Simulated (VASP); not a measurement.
# Band structure of SnPt₃

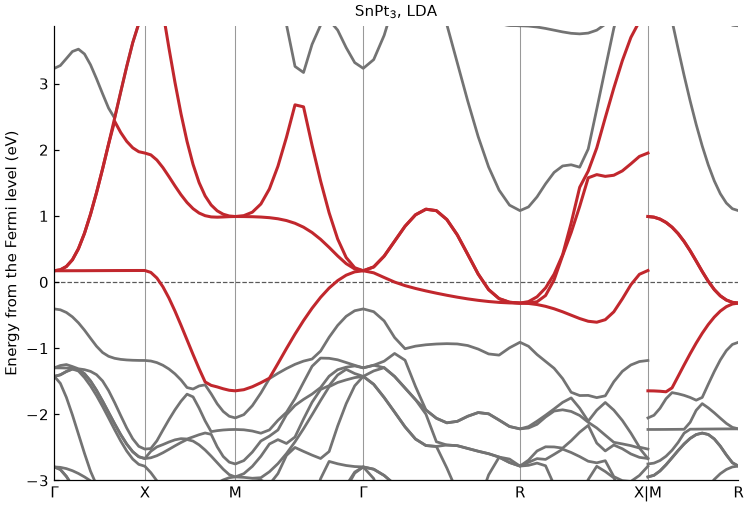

SnPt₃ in the cubic space group Pm3̄m, a = 3.946 Å. The bands below were computed with LDA in VASP (8 × 8 × 8 k-points). Zero is the Fermi level.

Three bands cross the Fermi level on these lines, so there is no gap. The lowest of them runs from −1.66 eV between M and R (about 20 % of the way from M) to 0.17 eV at X. Another, higher up, runs from −0.32 eV at R to 2.43 eV between X and Γ (about 33 % of the way from X). Spin–orbit coupling is left out; with Pt and Sn in the crystal it would split and shift some of these bands, gaps included.

Cost of the run (VASP, SCF and bands, LDA, SnPt3, 4 atoms, k-mesh 8×8×8, cutoff 400 eV): 15 s of wall time on 4 MPI ranks of Intel Xeon 6975P-C (Granite Rapids), shared host.
